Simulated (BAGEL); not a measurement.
**HF/6-31G(d) (density fitting with cc-pvqz-jkfit, spherical functions) run of C2H4S (thiirane)**

Aim: the vertical ionisation energy of C2H4S (thiirane) at HF/6-31G* (density fitting with cc-pvqz-jkfit, spherical functions), from 2 runs. 

The results are computed with BAGEL 1.2.2.

**What was measured.**

NIST CCCBDB quotes, for the gas: dipole moment 1.85 D.

How close the calculation comes is told below.

## (1) Starting point

C2H4S has 7 atoms, charge 0, and is taken as a singlet. As SMILES, `C1CS1`. Geometry: relaxed at PBE0-D4/def2-TZVP.

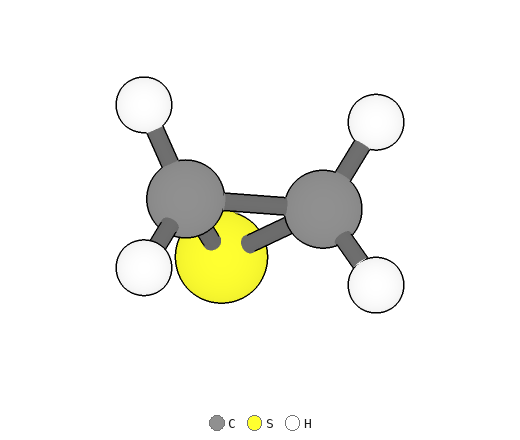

The structure, seen from a chosen angle (carbon grey, sulfur yellow, hydrogen white).

## (2) A single-point energy at HF/6-31G(d) (density fitting with cc-pvqz-jkfit, spherical functions)

File hf.json:

```json
{ "bagel": [

{
  "title": "molecule",
  "basis": "6-31gs.json",
  "df_basis": "cc-pvqz-jkfit",
  "angstrom": "true",
  "geometry": [
    { "atom": "C", "xyz": [      -0.515770,       0.123480,      -0.520180 ] },
    { "atom": "C", "xyz": [       0.600760,      -0.036080,       0.435470 ] },
    { "atom": "S", "xyz": [      -0.898110,      -0.923600,       0.895080 ] },
    { "atom": "H", "xyz": [      -0.448740,      -0.388430,      -1.473330 ] },
    { "atom": "H", "xyz": [      -1.032050,       1.076250,      -0.547280 ] },
    { "atom": "H", "xyz": [       0.855300,       0.806520,       1.068140 ] },
    { "atom": "H", "xyz": [       1.438610,      -0.658150,       0.142080 ] }
  ]
},

{
  "title": "hf"
},

{
  "title": "print",
  "file": "orbitals.molden",
  "orbitals": "true"
}

]}
```

The basis set 6-31G* is read from a file made from the Basis Set Exchange's data (not shown).

Command:

```console
BAGEL_NUM_THREADS=1 BAGEL hf.json > hf.out
```

What it wrote:

```text
* using 1 threads per process

  ===============================================================
  ===============================================================

  *** Geometry ***

  { "atom" : "C", "xyz" : [     -0.974664,      0.233343,     -0.982998 ] },
  { "atom" : "C", "xyz" : [      1.135272,     -0.068181,      0.822919 ] },
  { "atom" : "S", "xyz" : [     -1.697182,     -1.745351,      1.691456 ] },
  { "atom" : "H", "xyz" : [     -0.847996,     -0.734026,     -2.784190 ] },
  { "atom" : "H", "xyz" : [     -1.950292,      2.033818,     -1.034209 ] },
  { "atom" : "H", "xyz" : [      1.616283,      1.524102,      2.018492 ] },
  { "atom" : "H", "xyz" : [      2.718579,     -1.243723,      0.268492 ] },

  Number of auxiliary basis functions:      564

  Since a DF basis is specified, we compute 2- and 3-index integrals:
    o Being stored without compression. Storage requirement is 0.013 GB

  Number of basis functions:       54
  Number of electrons      :       32

    * METHOD: MOLECULE                             0.28

  *** RHF ***

  === Nuclear Repulsion ===
   101.8150669852

      * DIIS with orbital gradients will be used.

  === RHF iteration (6-31gs.json) ===
      0       -475.49989337          0.01323649           0.04
      1       -475.54058588          0.00382652           0.04
      2       -475.54374836          0.00195951           0.04
      3       -475.54456965          0.00017487           0.04
      4       -475.54458738          0.00006729           0.03
      5       -475.54459005          0.00002335           0.03
      6       -475.54459044          0.00000674           0.03
      7       -475.54459047          0.00000139           0.03
      8       -475.54459048          0.00000028           0.03
      9       -475.54459048          0.00000009           0.03
     10       -475.54459048          0.00000004           0.03
     11       -475.54459048          0.00000001           0.03
    * SCF iteration converged.

    * Permanent dipole moment:
           (   -0.506868,    -0.521251,     0.505157) a.u.

    * METHOD: HF                                   0.51

    * METHOD: PRINT                                0.01

  ===============================================================
```

It took 0.95 s on 1 thread of Arm Neoverse V1, shared host.

## (3) The doublet cation

File hf.json:

```json
{ "bagel" : [

{
  "title" : "molecule",
  "basis" : "6-31gs.json",
  "df_basis" : "cc-pvqz-jkfit",
  "angstrom" : true,
  "geometry" : [
    { "atom" : "C", "xyz" : [   -0.515770,    0.123480,   -0.520180 ] },
    { "atom" : "C", "xyz" : [    0.600760,   -0.036080,    0.435470 ] },
    { "atom" : "S", "xyz" : [   -0.898110,   -0.923600,    0.895080 ] },
    { "atom" : "H", "xyz" : [   -0.448740,   -0.388430,   -1.473330 ] },
    { "atom" : "H", "xyz" : [   -1.032050,    1.076250,   -0.547280 ] },
    { "atom" : "H", "xyz" : [    0.855300,    0.806520,    1.068140 ] },
    { "atom" : "H", "xyz" : [    1.438610,   -0.658150,    0.142080 ] }
  ]
},
{
  "title" : "uhf",
  "charge" : 1,
  "nopen" : 1
},
{
  "title" : "print",
  "file" : "orbitals.molden",
  "orbitals" : true
}

]}
```

The basis set 6-31G* is read from a file made from the Basis Set Exchange's data (not shown).

Command:

```console
BAGEL_NUM_THREADS=1 BAGEL hf.json > hf.out
```

What it wrote:

```text
* using 1 threads per process

  ===============================================================
  ===============================================================

  *** Geometry ***

  { "atom" : "C", "xyz" : [     -0.974664,      0.233343,     -0.982998 ] },
  { "atom" : "C", "xyz" : [      1.135272,     -0.068181,      0.822919 ] },
  { "atom" : "S", "xyz" : [     -1.697182,     -1.745351,      1.691456 ] },
  { "atom" : "H", "xyz" : [     -0.847996,     -0.734026,     -2.784190 ] },
  { "atom" : "H", "xyz" : [     -1.950292,      2.033818,     -1.034209 ] },
  { "atom" : "H", "xyz" : [      1.616283,      1.524102,      2.018492 ] },
  { "atom" : "H", "xyz" : [      2.718579,     -1.243723,      0.268492 ] },

  Number of auxiliary basis functions:      564

  Since a DF basis is specified, we compute 2- and 3-index integrals:
    o Being stored without compression. Storage requirement is 0.013 GB

  Number of basis functions:       54
  Number of electrons      :       32

    * METHOD: MOLECULE                             0.28

  *** Open-shell HF ***

  === Nuclear Repulsion ===
   101.8150669852

      * DIIS with orbital gradients will be used.

  === UHF iteration (6-31gs.json) ===
      0       -475.16727716          0.03039022           0.07
      1       -475.24315652          0.01131424           0.07
      2       -475.25257654          0.00466347           0.07
      3       -475.25450359          0.00159166           0.08
      4       -475.25489529          0.00040240           0.08
      5       -475.25494286          0.00009342           0.07
      6       -475.25496237          0.00001349           0.07
      7       -475.25496785          0.00000606           0.07
      8       -475.25497167          0.00000366           0.07
      9       -475.25497351          0.00000201           0.07
     10       -475.25497454          0.00000080           0.07
     11       -475.25497463          0.00000029           0.08
     12       -475.25497463          0.00000012           0.07
     13       -475.25497463          0.00000006           0.07
     14       -475.25497463          0.00000002           0.07
     15       -475.25497463          0.00000001           0.07
     16       -475.25497463          0.00000001           0.07
    * SCF iteration converged.

    * S^2 (UHF) is 0.7645

    * Permanent dipole moment:
           (   -0.233696,    -0.240326,     0.232905) a.u.

    * METHOD: UHF                                  1.34

    * METHOD: PRINT                                0.01

  ===============================================================
```

Wall time 1.8 s (1 thread of Arm Neoverse V1, shared host).

## (4) Results

Level: HF/6-31G* (density fitting with cc-pvqz-jkfit, spherical functions).

```
                                          quantity          value
                       singlet C2H4S: total energy  -475.54459 Eh
                      singlet C2H4S: dipole moment         2.25 D
                        singlet C2H4S: HOMO energy       -9.35 eV
                        singlet C2H4S: LUMO energy        4.47 eV
                      singlet C2H4S: HOMO–LUMO gap       13.82 eV
                      doublet cation: total energy  -475.25497 Eh
                              doublet cation: ⟨S²⟩          0.764
vertical ionisation energy (to the doublet cation)       7.881 eV
```

The vertical ionisation energy comes to 7.88 eV (182 kcal/mol). The negative HOMO energy of the first species, 9.35 eV, lies 1.47 eV above that difference. At HF/6-31G*: The measured dipole moment is 1.85 D (NIST CCCBDB); the computed value is 0.40 D (22 %) too high.
